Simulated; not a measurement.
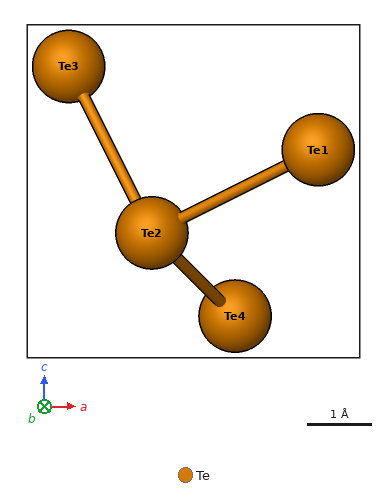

Fig. 1: The structure as given in the input (ball-and-stick view of the cell of the calculation, along the b axis; atoms are numbered from 1 in the order of the input).

**Single-point calculation of Te**

- system: Te (P4₁32, 4 atoms in the cell)
- method: DFT, PBE, plane waves, PAW, no spin polarisation

The structure was made by a generator, so it may or may not be a known phase. Figures and captions count atoms from 1; the log counts them from 0 in places.

### Input file
```yaml
crystal:
  lattice:
    - [5.2232579404, 0.0, 0.0]
    - [0.0, 5.2232579404, 0.0]
    - [0.0, 0.0, 5.2232579404]
  atoms:
    - { symbol: Te, position: [0.875, 0.125, 0.625] }
    - { symbol: Te, position: [0.375, 0.375, 0.375] }
    - { symbol: Te, position: [0.125, 0.625, 0.875] }
    - { symbol: Te, position: [0.625, 0.875, 0.125] }
kpoints:
  mp_grid: { grid: [10, 10, 10] }
hamiltonian:
  xc: pbe
scf:
  occupations: { method: gaussian, width: 0.1 }
output:
  forces: true
  eigenvalues: true
  stress: true
accuracy: low
```

Run on 1 thread of Intel Xeon (Granite Rapids), 176 GiB of memory available, shared host.

Run as:
```bash
dft run input.yaml --threads 1 --pin off --max-ram 2048MiB --backend cpu --events-out ev --progress --plain --runs-dir out
```

### Log
```
Engine: dft, x86_64-unknown-linux-gnu
Pseudopotentials: kind: paw
Pseudopotential: Te, paw, valence charge 16, recommended cutoff 420 eV (normal), Te.paw
Functional definition: PBE
  parameter kappa = 0.804
  parameter beta = 0.06672455060314922
  exchange = pbe_x(kappa = kappa, mu = beta*pi^2/3)
  correlation = pbe_c(beta = beta)
Crystal: 4 atoms, lattice volume = 142.503 Å³
Basis set: ecut = 420 eV, 2801 PW (Γ), exchange–correlation on 72×72×72 points (8 copies of the dense FFT grid, shifted against one another)
Bands: 39, of which v1, the nominal top of the filled ones, is band 32 counted from 1 (31 counted from 0)
Symmetry: 24 space group operations
Space group: P4132 (ITA 213), of the structure as read, at distance tolerance 5.2e-5 Å
k-points: 56 of 1000 (time reversal used)
Non-local potential: Te, projectors of the file, l = 0: 2, l = 1: 2, l = 2: 2, l = 3: 2
PAW form: soft (Blöchl's): semilocal exchange-correlation on the pseudo side does not see the compensation charge
PAW one-centre angular grid: Te, 590 points (default); XC on 64 Gauss nodes
Initial density: superposition of atomic densities (neutral atoms: chi_scale 0, normalization atom), corrected by the library's trained network
Initial wavefunctions: pseudopotential atomic-orbital guess
Functional: x = pbe(κ = 0.804, μ = 0.2195149727645171), c = pbe(β = 0.06672455060314922)
SCF iter   1: F=—  HF=-27918.937093 eV  |F-HF|=—  |Δ(HF+E_count)|=         —  Δρ=1.20e-3  dr2=1.36e-3  ethr=1.77e-3  ⟨swp⟩=9.7  Hψ=10052  notcnv=0
preconditioner: auto → LDOS  [metal: Δε(μ)=0.070 eV  Ē_g=8.484 eV  σ=0.100 eV  W_gap=0.38  n_scr=26 (ndim 8)  ℏωp=15.2 eV  f_vac=0.064  D(μ)=2.02/eV (n_scr^D=6)  β→1.0]
SCF iter   2: F=—  HF=-27918.935522 eV  |F-HF|=—  |Δ(HF+E_count)|=   1.57e-3  Δρ=3.51e-4  dr2=1.73e-4  ethr=2.12e-6  ⟨swp⟩=3.0  Hψ=5010  notcnv=0
SCF iter   3: F=—  HF=-27918.935494 eV  |F-HF|=—  |Δ(HF+E_count)|=   2.77e-5  Δρ=1.38e-4  dr2=2.15e-5  ethr=2.70e-7  ⟨swp⟩=2.0  Hψ=3850  notcnv=0
SCF iter   4: F=—  HF=-27918.935623 eV  |F-HF|=—  |Δ(HF+E_count)|=   1.29e-4  Δρ=4.33e-5  dr2=2.75e-6  ethr=3.36e-8  ⟨swp⟩=2.0  Hψ=3852  notcnv=0
SCF iter   5: F=—  HF=-27918.935622 eV  |F-HF|=—  |Δ(HF+E_count)|=   9.69e-7  Δρ=1.28e-5  dr2=2.05e-7  ethr=4.30e-9  ⟨swp⟩=2.0  Hψ=2721  notcnv=0
SCF iter   6: F=-27918.935622 eV  HF=-27918.935622 eV  |F-HF|=1.11e-8  |Δ(HF+E_count)|=   1.40e-7  Δρ=2.61e-6  dr2=9.61e-9  ethr=1.56e-10  ⟨swp⟩=10.2  Hψ=9486  notcnv=0
SCF 1 converged in 6 iterations: F = -27918.935622 eV  dr2 = 9.61e-9
  greatest PAW one-centre occupation: 0.998 electrons in one spin orbital (limit 2), on the Te atom at site 1 (counted from 0), in its partial waves of l = 2
SCF converged after 6 iterations
Free energy (F): -27918.935622 eV
Harris-Foulkes:  -27918.935622 eV  (|F-HF|=1.11e-8)
Internal energy: -27918.925544 eV  (E = F + TS)
E sigma→0 (E₀):  -27918.930583 eV
Entropy (-TS):   -0.010078 eV (-2.519 meV/atom)
Fermi energy:    8.196476 eV
--- Per-component energies (eV) ---
  E_band       = -1102.561214
  E_kinetic    = 718.692024
  E_local      = -5352.998871  (includes V_loc(G=0)·N_el)
  E_nonlocal   = -1242.280822
  E_hartree    = 3352.264359
  E_xc         = -495.327271
  E_vxc        = -413.835114  (∫ρ·V_xc dr)
  E_paw        = -18647.302176  (= ΣΔE_a)
  E_vpaw       = -1516.660763  (= ΣTr[D̂ρ^β])
  E_aug_tail   = -0.000680  (compensation charges beyond the density's cutoff)
  E_ewald      = -6251.972107
  E_smearing   = -0.010078  (= −TS)
  E_closure    = 0.000000  (closes the sum)
  Σ components = -27918.935622   (vs F -27918.935622, Δ=0.00e0)
--- Forces (eV/Å), atoms counted from 1 ---
  atom   1  Te    -0.00000000     0.00000000    -0.00000000
  atom   2  Te    -0.00000000    -0.00000000     0.00000000
  atom   3  Te    -0.00000000     0.00000000    -0.00000000
  atom   4  Te    -0.00000000     0.00000000     0.00000000
  max |Σ_I F_I| component: 1.73e-17 eV/Å
--- Stress (GPa, compression-positive) ---
       -0.001646      -0.000000      -0.000000
       -0.000000      -0.001646      -0.000000
       -0.000000      -0.000000      -0.001646
  P = ⅓ Tr σ = -0.0016 GPa (-0.016 kbar)
--- Band table (eV; the first three rows and the last of 56) ---
  k-point 0: bands = ["-29.1647", "-29.1647", "-29.1647", "-29.1413", "-29.1413", "-29.1413", "-29.1248", "-29.1248", "-29.1248", "-29.1238", "-29.1238", "-29.1166", "-29.1034", "-29.1034", "-29.0988", "-29.0988", "-29.0988", "-29.0931", "-29.0931", "-29.0931", "-5.2526", "-2.2108", "-2.2108", "-2.2108", "4.7322", "4.7322", "4.7322", "4.8038", "4.8038", "4.8038", "7.2977", "7.2977", "8.5580", "8.5580", "8.5580", "10.4814", "12.5855", "14.4791", "14.4791"]
  k-point 1: bands = ["-29.1647", "-29.1645", "-29.1645", "-29.1425", "-29.1406", "-29.1406", "-29.1258", "-29.1256", "-29.1239", "-29.1234", "-29.1229", "-29.1161", "-29.1054", "-29.1039", "-29.0993", "-29.0988", "-29.0986", "-29.0978", "-29.0912", "-29.0888", "-5.2114", "-2.5987", "-2.1799", "-1.8897", "4.2458", "4.3973", "4.6818", "4.7251", "5.2077", "5.3759", "7.1863", "7.4075", "8.5648", "8.6163", "8.6341", "10.3267", "12.7463", "13.8308", "14.2703"]
  k-point 2: bands = ["-29.1642", "-29.1641", "-29.1641", "-29.1456", "-29.1390", "-29.1387", "-29.1272", "-29.1259", "-29.1244", "-29.1216", "-29.1215", "-29.1146", "-29.1092", "-29.1052", "-29.1029", "-29.1003", "-29.0988", "-29.0986", "-29.0878", "-29.0852", "-5.0888", "-3.0256", "-2.0909", "-1.6617", "3.7867", "4.2072", "4.3833", "4.6947", "5.8014", "5.8641", "6.9392", "7.6760", "8.6770", "8.7516", "8.7545", "9.9166", "12.9709", "13.2595", "13.8914"]
  k-point 55: bands = ["-29.1531", "-29.1531", "-29.1531", "-29.1531", "-29.1463", "-29.1463", "-29.1463", "-29.1463", "-29.1132", "-29.1132", "-29.1132", "-29.1132", "-29.1039", "-29.1039", "-29.1039", "-29.1039", "-29.0930", "-29.0930", "-29.0930", "-29.0930", "-3.1409", "-3.1409", "-3.1409", "-3.1409", "3.2968", "3.2968", "3.2968", "3.2968", "8.3795", "8.3795", "8.3795", "8.3795", "9.3067", "9.3067", "9.3067", "9.3067", "14.4800", "14.4800", "14.4800"]
```

### Results in brief

| quantity | value |
| --- | --- |
| outcome | converged |
| space group (tolerance 0.01 Å) | P4₁32 (213) |
| electrons treated | 64 |
| free energy | −27918.9356 eV |
| Fermi energy | 8.196 eV |
| gap on the k-point mesh | none (metallic) |
| pressure | 0.00 GPa |
| largest force (length of the vector) | under 0.001 eV/Å |
| wall time | 11 s |
| peak memory | 0.5 GiB |

### Notes

Settings chosen away from the usual ones: accuracy set to low; basis.ecutwfc removed. These settings are looser than, or depart from, a standard set-up, so the numbers are not reference values for this system. The input asks for low accuracy.
